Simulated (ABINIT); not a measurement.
# Counting the atoms in a cell of PtS

PtS, tetragonal, space group P4₂/mmc (No. 131); a = 3.476 Å and c = 6.063 Å. The picture shows the structure after relaxing cell and atoms with PBEsol in ABINIT.

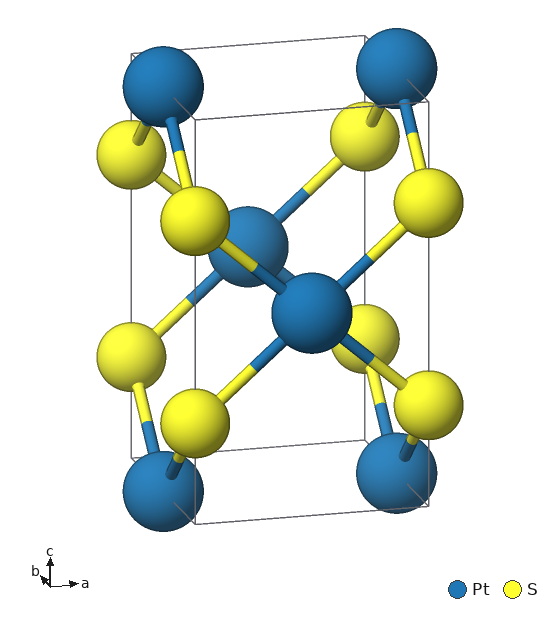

An atom on a face belongs half to this cell, one on an edge a quarter and one at a corner an eighth, since the neighbouring cells share it. That gives:

| element | place | drawn | share of each | atoms |
| --- | --- | --- | --- | --- |
| Pt | on an edge | 4 | 1/4 | 1 |
| Pt | on a face | 2 | 1/2 | 1 |
| S | on an edge | 8 | 1/4 | 2 |

So the cell holds 2 Pt and 2 S, which is two formula units of PtS.

Its volume is 73.26 Å³ and the atoms in it weigh 454.29 u, so the density is 454.29 × 1.6605 / 73.26 = 10.30 g/cm³.

Run time: 6.5 min on 4 MPI ranks of Arm Neoverse V2, shared host (ABINIT, relax cell and atoms, PBEsol, PtS, 4 atoms, k-mesh 6×6×4, cutoff 1142.9 eV).
